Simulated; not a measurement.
# GaAs (F-43m): from the cell to its phonons

Task: relax GaAs (F-43m), then find its harmonic phonons.

Method: DFT LDA, scalar-relativistic, plane waves, PAW; PAW set soft_1.

**Measured values to reproduce.**

“Investigation of Radiation Effect on Structural and Optical Properties of GaAs under High-Energy Electron Irradiation” (2022, pmc:9457441) reports for GaAs, zincblende, by high-resolution XRD, reciprocal space mapping (commercial semi-insulating (001) wafer, relaxed): lattice constant a (cubic a from (004) reciprocal space maps; peak position was aligned …) 5.653 Å [Peak position aligned to 66.049 deg for all samples, so the value is effectively fixed by …].

“Evidence of valence band perturbations in GaAsN/GaAs(001): A combined variable-angle spectroscopic ellipsometry and modulated photoreflectance investigation” (2008, arxiv:0805.2212) reports for GaAs, zincblende, by modulated photoreflectance, low-field lineshape fit (semi-insulating GaAs(001) reference substrate, 300 K): band gap (direct gap E0 at Gamma from PR) 1.418 ± 0.005 eV.

Most raw output is cut from this account.

**1. Starting point**

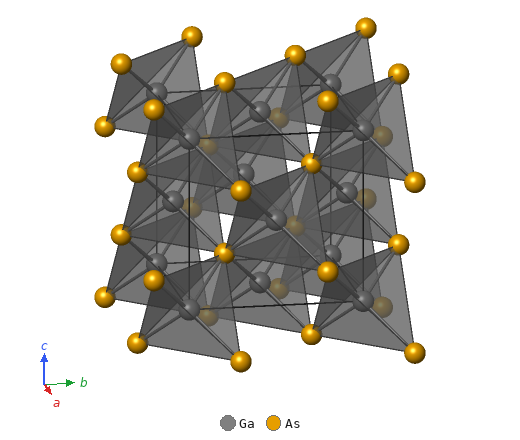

The cell as given, slightly off an axis (gallium grey, arsenic orange). This picture shows the conventional cell, with its axes. Some periodic images of atoms are drawn too.

**2. Bringing the structure to rest**

Harmonic phonons are second derivatives at a point where the forces vanish, and they are wanted at zero stress, so atoms and cell are relaxed first.

File input.yaml:

```yaml
crystal:
  lattice:
    - [0.0, 2.82685, 2.82685]
    - [2.82685, 0.0, 2.82685]
    - [2.82685, 2.82685, 0.0]
  atoms:
    - { symbol: Ga, position: [0.0, 0.0, 0.0] }
    - { symbol: As, position: [0.25, 0.25, 0.25] }
kpoints:
  mp_grid: { grid: [10, 10, 10] }
hamiltonian:
  xc: lda
  pseudopotentials: { kind: paw, paw: { folder: soft_1 }, xc_functional: pbe }
scf:
  occupations: { method: gaussian, width: 0.01 }
output:
  forces: true
  stress: true
  eigenvalues: true
relax:
  adjacent_minimum: "off"
  f_tol: 0.005
  max_steps: 80
  cell: { stress_tol: 0.05 }
```

Command:

```bash
> dft run input.yaml --threads 8 --pin off --max-ram 16384MiB --backend cpu --events-out ev --progress --plain --runs-dir out
```

It took 4.8 s on 8 threads of Intel Xeon at 2.70GHz, shared host; peak memory 0.46 GiB; 26 s of CPU time.

Step by step:

```
step  energy less that of the first step (eV)  largest force component (eV/Å)  pressure (GPa)  volume (Å³)
   1                                   0.0000                          0.0000           -1.89        45.18
   2                                  -0.0072                          0.0000           -0.35        44.19
   3                                  -0.0075                          0.0000            0.02        43.96
  4*                                  -0.0073                          0.0000            0.02        43.96
```

Relaxation steps marked * repeat the geometry before them on a plane-wave basis chosen anew for their cell, so energy and pressure can jump there.

The run keeps the 24 symmetry operations that it works with, so distortions that break them were not tested.

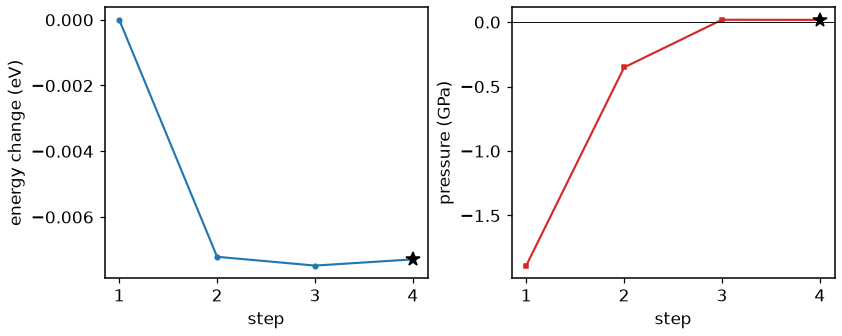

Energy and pressure along the relaxation. Stars mark steps on a basis chosen anew.

```
conventional cell, symmetrised  before  after  change
                         a (Å)   5.654  5.603  -0.9 %
                         b (Å)   5.654  5.603  -0.9 %
                         c (Å)   5.654  5.603  -0.9 %
              volume (Å³/atom)   22.59  21.98  -2.7 %
```

Final coordinates:

```cif
data_structure
_symmetry_space_group_name_H-M 'P 1'
_symmetry_Int_Tables_number 1
_cell_length_a 3.9616
_cell_length_b 3.9616
_cell_length_c 3.9616
_cell_angle_alpha 60.000
_cell_angle_beta 60.000
_cell_angle_gamma 60.000
_cell_volume 43.96
loop_
_atom_site_label
_atom_site_type_symbol
_atom_site_fract_x
_atom_site_fract_y
_atom_site_fract_z
_atom_site_occupancy
Ga1 Ga 0.00000 0.00000 0.00000 1
As2 As 0.25000 0.25000 0.25000 1
```

This step gave:

```
pressure           : 0.01695 GPa
gap on the k-mesh  : 0.4930 eV
volume per atom    : 21.98 Å³
direct gap on mesh : 0.4930 eV
```

In this step the volume went from 22.59 to 21.98 Å³/atom.

**3. Tight relaxation, k-mesh 12×12×12**

Phonons need a cell at rest on their own settings, so the relaxation is repeated with tight tolerances on forces and stress on the k mesh and occupations of the first response run.

File input.yaml:

```yaml
crystal:
  lattice:
    - [0.0, 2.8012713153, 2.8012713153]
    - [2.8012713153, 0.0, 2.8012713153]
    - [2.8012713153, 2.8012713153, 0.0]
  atoms:
    - { symbol: Ga, position: [0.0, 0.0, 0.0] }
    - { symbol: As, position: [0.25, 0.25, 0.25] }
kpoints:
  mp_grid: { grid: [12, 12, 12] }
hamiltonian:
  xc: lda
  pseudopotentials: { kind: paw, paw: { folder: soft_1 }, xc_functional: pbe }
scf:
  occupations: { method: fixed }
output:
  forces: true
  stress: true
  eigenvalues: true
  write_density: true
  write_potential: true
  elf: true
  volumetric_format: npy
relax:
  adjacent_minimum: "off"
  f_tol: 0.001
  max_steps: 60
  cell: { stress_tol: 0.01 }
```

The job ended after 4.3 s (8 threads; peak memory 0.49 GiB; 27 s of CPU time).

Little changed from the start: no atom moved by 0.005 Å and no cell edge by 0.1 %.

This step gave:

- pressure: 0.005362 GPa
- gap on the k-mesh: 0.4911 eV
- volume per atom: 21.99 Å³
- direct gap on mesh: 0.4911 eV

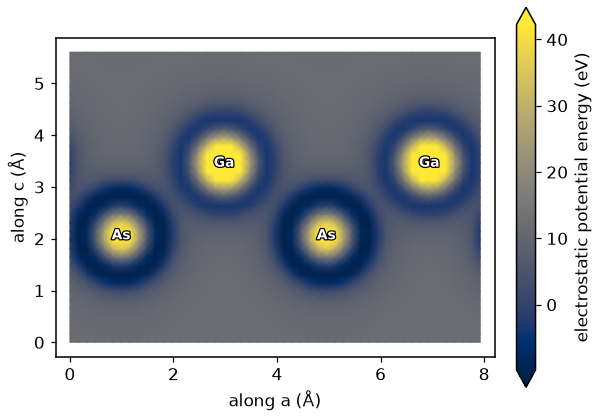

Electrostatic potential energy in the ac plane of a cell with a along [110], b along [-110] and c along [001] of the cube at fractional y = 0.000, with atoms of Ga and As within 0.2 Å of it. With pseudopotentials it is smooth inside the atoms' cores, unlike the true potential. The map starts off the cell's origin, so that atoms lie inside it.

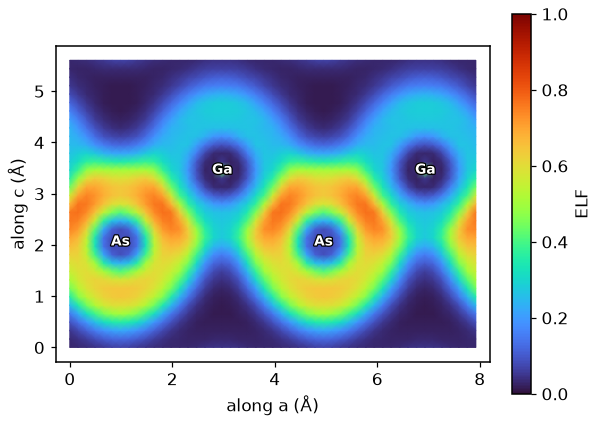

ELF in the ac plane of a cell with a along [110], b along [-110] and c along [001] of the cube at fractional y = 0.000, with atoms of Ga and As within 0.2 Å of it. It is the smooth field of the valence electrons, not physical close to the nuclei. The map starts off the cell's origin, so that atoms lie inside it.

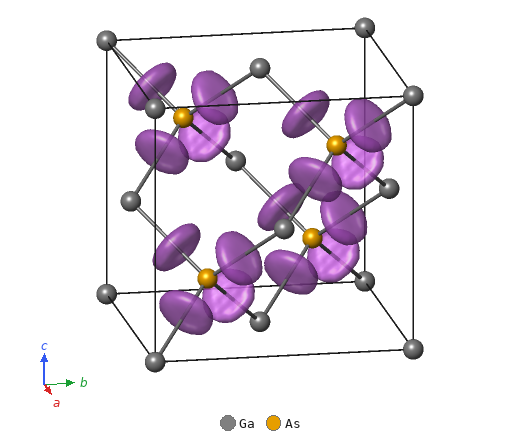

Surface of ELF = 0.69. Bonds to atoms that aren't drawn are left out.

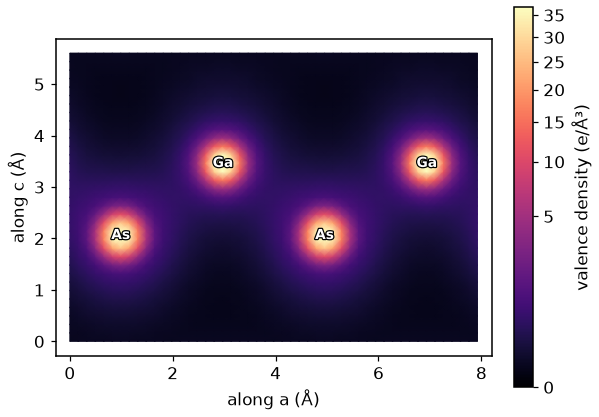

Valence density in the ac plane of a cell with a along [110], b along [-110] and c along [001] of the cube at fractional y = 0.000, with atoms of Ga and As within 0.2 Å of it. It is the smooth field of the valence electrons, not physical close to the nuclei. The map starts off the cell's origin, so that atoms lie inside it. The colour scale is stretched toward low values.

The forces vanish by symmetry and the pressure is 0.005 GPa, within the tolerances set. The cell now holds 21.99 Å³/atom.

**4. A first phonon run**

The phonons are first tried on the mesh that the gap suggested.

input.yaml, the sections that differ from step 3:

```yaml
crystal:
  lattice:
    - [0.0, 2.8015383337, 2.8015383337]
    - [2.8015383337, 0.0, 2.8015383337]
    - [2.8015383337, 2.8015383337, 0.0]
  atoms:
    - { symbol: Ga, position: [0.0, 0.0, 0.0] }
    - { symbol: As, position: [0.25, 0.25, 0.25] }
output:
  eigenvalues: true
phonons:
  method: dfpt
  dielectric: true
  rigid_motions: translations
# kpoints, hamiltonian, scf: as in step 3
# relax: removed
```

Elapsed: 37 s, on 8 threads; peak memory 1.3 GiB; 3.5 min of CPU time.

Numbers from this step:

- sum-rule residual before enforcement: 2.52e-4 eV/Å²
- miss of the charge sum rule: 6.19e-5 e
- estimated error of the dielectric tensor: 0.03966
- estimated error of the Born charges: 0.01563 e
- point group: -43m
- highest optical mode at the zone centre (no LO-TO term): 268.8 cm⁻¹
- lowest optical zone-centre mode: 268.8 cm⁻¹
- mean high-frequency dielectric constant: 13.97
- largest Born charge (third of the trace): 2.060 e
- mean static dielectric constant: 15.79
- top of the zone-centre spectrum with the field: 285.8 cm⁻¹

The highest optical mode at Γ without the field comes at 268.8 cm⁻¹, but the log warns of the mesh: “the force constants stand on the 12×12×12 k-mesh, whose period is 9.25 times the interband length at k = (0.0000, 0.0000, 0.0000), direct gap 0.491 eV, under 14: take them and everything formed from them as unconverged”.

**5. Relaxing to small forces for the phonons, k-mesh 20×20×20**

The k mesh is raised to 20×20×20 since a zone-centre run on the first mesh warned that it was too coarse for the force constants, and the cell is relaxed again on it.

input.yaml, the sections that differ from step 4:

```yaml
kpoints:
  mp_grid: { grid: [20, 20, 20] }
output:
  forces: true
  stress: true
  eigenvalues: true
relax:
  adjacent_minimum: "off"
  f_tol: 0.001
  max_steps: 60
  cell: { stress_tol: 0.01 }
# crystal, hamiltonian, scf: as in step 4
# phonons: removed
```

Run time: 13 s. Hardware: 8 threads; peak memory 0.63 GiB; 92 s of CPU time.

Little changed from the start: no atom moved by 0.005 Å and no cell edge by 0.1 %.

Numbers from this step:

```
pressure           : 0.002819 GPa
gap on the k-mesh  : 0.4901 eV
direct gap on mesh : 0.4901 eV
```

The forces vanish by symmetry and the pressure is 0.003 GPa, within the tolerances set. The cell now holds 21.99 Å³/atom.

**6. Modes at Γ**

The zone centre comes first: it holds the modes that light can see, as far as symmetry allows. The response to a homogeneous field gives the Born charges and the dielectric tensor.

input.yaml, the sections that differ from step 5:

```yaml
crystal:
  lattice:
    - [0.0, 2.8016813138, 2.8016813138]
    - [2.8016813138, 0.0, 2.8016813138]
    - [2.8016813138, 2.8016813138, 0.0]
  atoms:
    - { symbol: Ga, position: [0.0, 0.0, 0.0] }
    - { symbol: As, position: [0.25, 0.25, 0.25] }
output:
  eigenvalues: true
phonons:
  method: dfpt
  dielectric: true
  rigid_motions: translations
# kpoints, hamiltonian, scf: as in step 5
# relax: removed
```

The job ended after 2.2 min (8 threads; peak memory 4.1 GiB).

Numbers from this step:

* sum-rule residual before enforcement: 2.57e-4 eV/Å²
* miss of the charge sum rule: 9.19e-5 e
* estimated error of the dielectric tensor: 0.03965
* estimated error of the Born charges: 0.01565 e
* highest optical mode at the zone centre (no LO-TO term): 268.7 cm⁻¹
* lowest optical zone-centre mode: 268.7 cm⁻¹
* top of the zone-centre spectrum with the field: 285.7 cm⁻¹

Without the LO-TO term. Patterns of degenerate modes are one choice out of their space. Modes at Γ, with each element's share of the kinetic energy:

```
mode  frequency (cm⁻¹)  symmetry  Ga %  As %
   1               0.0  acoustic    48    52
   2               0.0  acoustic    48    52
   3               0.0  acoustic    48    52
   4             268.7        T2    52    48
   5             268.7        T2    52    48
   6             268.7        T2    52    48
```

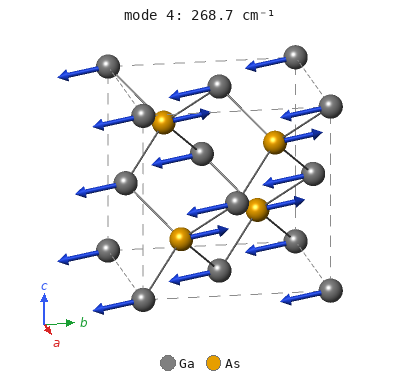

Displacement patterns of mode 4 at Γ; arrows are exaggerated. Bonds to atoms that aren't drawn are left out. Some periodic images of atoms are drawn too.

Optical modes at the zone centre, without and with the macroscopic field of the longitudinal modes; each column is sorted by frequency, so a row need not hold one and the same mode. Modes with and without the field, by row:

```
rank among optical modes  no field (cm⁻¹)  q along (1, 0, 0) (cm⁻¹)
                       1            268.7                     268.7
                       2            268.7                     268.7
                       3            268.7                     285.7
```

Born charge (rows field, columns displacement) (e), principal values of the symmetric part by kind of site:

```
atom  atoms with these values    low  middle   high   mean
 Ga1                        1   2.06    2.06   2.06   2.06
 As2                        1  -2.06   -2.06  -2.06  -2.06
```

In full for As2:

```
-2.06  0.00  0.00
 0.00 -2.06  0.00
 0.00  0.00 -2.06
```

High-frequency dielectric tensor:

```
13.97  0.00  0.00
 0.00 13.97  0.00
 0.00  0.00 13.97
```

Static dielectric tensor (ions relaxed, fixed cell):

```
15.79  0.00  0.00
 0.00 15.79  0.00
 0.00  0.00 15.79
```

Transverse modes. Lines of the infrared spectrum (strongest = 100):

```
position (cm⁻¹)  label  relative intensity
            269     T2                 100
```

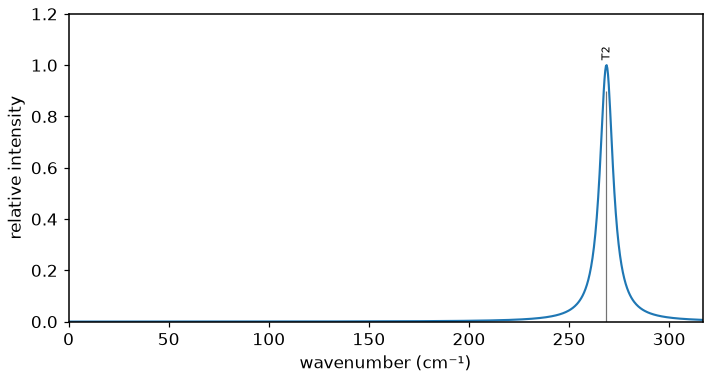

The infrared spectrum, broadened with Lorentzians of width 8 cm⁻¹; bars mark the lines.

Before it was imposed, the acoustic sum rule was missed by 2.6e-4 eV/Å² and the charge sum rule by 9.2e-5 e. Small misses are needed for a sound result but don't prove that mesh and cutoff are converged. Against the first mesh the highest mode moved by -0.1 cm⁻¹. The lowest optical mode is real, 269 cm⁻¹.

The log warns of the k mesh: “the force constants stand on the 20×20×20 k-mesh, whose period is 10.12 times the interband length at k = (0.0000, 0.0000, 0.0000), direct gap 0.490 eV, under 14: take them and everything formed from them as unconverged”.

[end of part 1 of 2]

[Logs are printed without paths, hosts, clocks, repeated set-up lines and the standing remarks that a program may print on its own settings, such as how far it seeks lower states.]

[Hosts, paths, dates, database ids (printed as entryN), source tags and the programs' standing remarks are cut or masked in the printed files.]
